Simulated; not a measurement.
**Single-point calculation of C4H6F2 (charge −3)**

The run: single-point calculation of C4H6F2, charge −3, multiplicity 2. Method and program: UKS r2SCAN-d4/cc-pVTZ-DK.

Some settings of this run were made unusual or wrong on purpose. The geometry comes from this level: PBE0-D4/def2-TZVP. Figures and captions count atoms from 1; the log counts them from 0 in places.

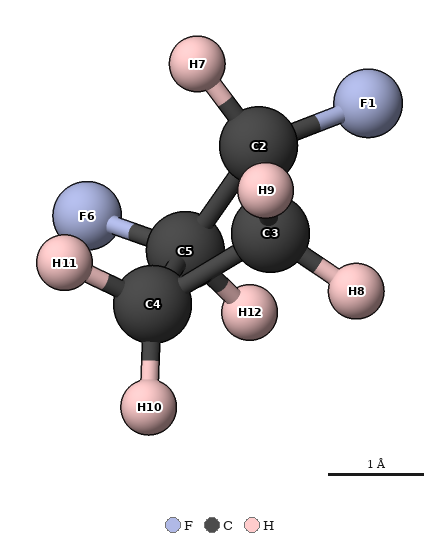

Fig. 1: The structure (ball-and-stick view, seen at a tilt; atoms are numbered from 1 in the order of the input). Bond lengths as drawn: C–C 1.52 to 1.54 Å, C–F 1.37 Å and C–H 1.09 Å.

Input
```yaml
crystal:
  periodic: [false, false, false]
  atoms:
    - {symbol: F, position_ang: [-1.565696, 1.327919, 0.920961]}
    - {symbol: C, position_ang: [-0.357199, 0.779259, 0.582893]}
    - {symbol: C, position_ang: [-0.030528, 0.621740, -0.903833]}
    - {symbol: C, position_ang: [0.670039, -0.703792, -0.532324]}
    - {symbol: C, position_ang: [-0.197403, -0.722431, 0.728265]}
    - {symbol: F, position_ang: [0.360996, -1.195450, 1.885951]}
    - {symbol: H, position_ang: [0.430568, 1.308684, 1.127402]}
    - {symbol: H, position_ang: [-0.943061, 0.449456, -1.476563]}
    - {symbol: H, position_ang: [0.556956, 1.404367, -1.379547]}
    - {symbol: H, position_ang: [0.587062, -1.545093, -1.217358]}
    - {symbol: H, position_ang: [1.717408, -0.547200, -0.269812]}
    - {symbol: H, position_ang: [-1.152143, -1.232460, 0.567963]}
basis:
  gaussian: {orbitals: cc-pVTZ-DK}
total_charge: -3
magnetization: {spin_polarized: true, initial_magnetization: 1}
hamiltonian: {xc: {name: r2SCAN}, dispersion: d4}
output: {forces: true}
```

Hardware: 4 threads of AMD EPYC, 15 GiB of memory available, shared host.

Launch command:
```bash
dft run in.yaml --threads 4 --pin off --events-out ev --progress --plain --max-ram 10444MiB
```

What the program printed
```
Functional definition: r2SCAN
  name "r2SCAN"
  cite "Furness, Kaplan, Ning, Perdew & Sun, J. Phys. Chem. Lett. 11, 8208 (2020) doi:10.1021/acs.jpclett.0c02405"
  cite "Furness, Kaplan, Ning, Perdew & Sun, J. Phys. Chem. Lett. 11, 9248 (2020) doi:10.1021/acs.jpclett.0c03077"
  parent r2scan
  parameter k0 = 0.174
  parameter k1 = 0.065
  parameter a1 = 4.9479
  exchange = r2scan_x(k0 = k0, k1 = k1, a1 = a1)
  correlation = r2scan_c
1312 factors; their error is unknown
mean field evaluation 1: about -9629.6531 eV, gradient 9.0e1 eV
mean field evaluation 2: about -9463.2367 eV, gradient 2.1e2 eV
mean field evaluation 4: about -9660.5228 eV, gradient 2.6e1 eV
mean field evaluation 8: about -9663.8000 eV, gradient 6.3e-1 eV
mean field evaluation 16: about -9663.7820 eV, gradient 3.5e-2 eV
mean field evaluation 32: about -9663.7824 eV, gradient 4.8e-4 eV
mean field evaluation 64: about -9663.7949 eV, gradient 1.9e-5 eV
mean field evaluation 96: about -9663.7664 eV, gradient 8.4e-1 eV
mean field evaluation 128: about -9663.8219 eV, gradient 2.7e-2 eV
mean field evaluation 160: about -9662.0255 eV, gradient 3.7e0 eV
mean field evaluation 192: about -9663.3641 eV, gradient 1.6e0 eV
mean field evaluation 224: about -9663.7943 eV, gradient 1.1e-1 eV
mean field -9663.82193988 eV, -355.1389059167 hartree, gradient 3.3e-6 eV, S^2 1.474284; 12 other end points of the search recorded, 0 dependent functions left out
the calculation of the forces begins
reference -9663.82195175 eV, -355.1389063531 hartree; 26, 25 occupied and 238, 239 virtual orbitals, 1312 factors
Total energy: -9663.91832954 eV, -355.1424481715 hartree
Relativity: scalar
Atom 0 at    -1.565696     1.327919     0.920961 Å, force    -1.986522     1.088069     0.750366 eV/Å
Atom 1 at    -0.357199     0.779259     0.582893 Å, force     1.874635    -2.585817    -1.525311 eV/Å
Atom 2 at    -0.030528     0.621740    -0.903833 Å, force    -0.060813    -0.816911     1.459637 eV/Å
Atom 3 at     0.670039    -0.703792    -0.532324 Å, force    -1.585437     0.792079     1.026542 eV/Å
Atom 4 at    -0.197403    -0.722431     0.728265 Å, force    -0.413303     2.166482    -2.851140 eV/Å
Atom 5 at     0.360996    -1.195450     1.885951 Å, force     0.782064    -0.933549     2.112526 eV/Å
Atom 6 at     0.430568     1.308684     1.127402 Å, force     0.812259     1.344760     0.670019 eV/Å
Atom 7 at    -0.943061     0.449456    -1.476563 Å, force    -0.654585    -0.331997    -0.444532 eV/Å
Atom 8 at     0.556956     1.404367    -1.379547 Å, force     0.629672     1.256271    -0.501823 eV/Å
Atom 9 at     0.587062    -1.545093    -1.217358 Å, force     0.266450    -0.963237    -0.755286 eV/Å
Atom 10 at     1.717408    -0.547200    -0.269812 Å, force     1.549282    -0.018853    -0.117635 eV/Å
Atom 11 at    -1.152143    -1.232460     0.567963 Å, force    -1.213702    -0.997297     0.176638 eV/Å
Dipole moment:    -1.327501     0.182498     2.042308 e Å
```

What the run reported

```csv
quantity,value
outcome,converged
total energy,−9663.9183 eV
mean-field energy,−9663.8220 eV
dispersion energy,−0.0964 eV
⟨S²⟩,1.474
SCF solution under orbital rotations,stable
largest force (length of the vector),3.605 eV/Å
wall time,41 s (CPU time 2.6 min)
peak memory,1.1 GiB
```

What went wrong

The input was spoiled on purpose: charge. The program still converged, but the numbers can't be taken as results for the intended system. ⟨S²⟩ is 1.47 against 0.75 for a pure state: the solution is spin-contaminated.
